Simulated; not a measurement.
This input was run:

```
crystal:
  lattice:
    - [4.3582520061, 0.0, 0.0]
    - [-2.179126003, 3.7743569533, 0.0]
    - [0.0, 0.0, 4.2906274502]
  atoms:
    - { symbol: Eu, position: [0.0, 0.0, 0.0], spin: 7.0 }
    - { symbol: Ge, position: [0.6666666667, 0.3333333333, 0.51573293] }
    - { symbol: Ge, position: [0.3333333333, 0.6666666667, 0.48426707] }
basis:
  ecutwfc: 420
  ecutrho_ratio: 4
kpoints:
  mp_grid: { grid: [4, 4, 3] }
hamiltonian:
  xc: pbe
  hubbard: { sites: [{ species: Eu, l: f, u_eff: 6.0 }] }
scf:
  occupations: { method: gaussian, width: 0.05 }
output:
  forces: true
  stress: true
  eigenvalues: true
  populations: true
  hubbard: { sites: [{ species: Eu, l: f }] }
magnetization:
  spin_polarized: true
```

Command:
```bash
dft run input.yaml --threads 4 --pin off --max-ram 6144MiB --backend cpu --events-out ev --progress --plain --runs-dir out
```

How will the Eu f shell be filled?

Counting eigenvalues over 0.6 as filled, Eu has 7 filled f states (f⁷), 7 up and 0 down; the eigenvalues sum to 7.0.

The k mesh is coarse for this system. Spin-orbit coupling is left out, which matters for Eu. Open shells can settle in several states, and this one need not be the lowest.

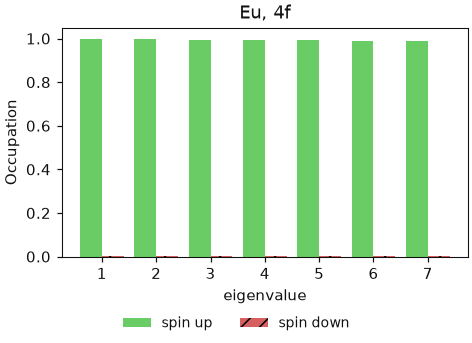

Eigenvalues of the local occupation matrix of the f shell (Löwdin-orthogonalised atomic projectors).

Cost: the PBE+U single point behind this (3 atoms in its input) took 3.7 s of wall time on 4 threads of Arm Neoverse V1, with a peak memory of 0.41 GiB. The host was shared, so the time is rough. The program was a development build.
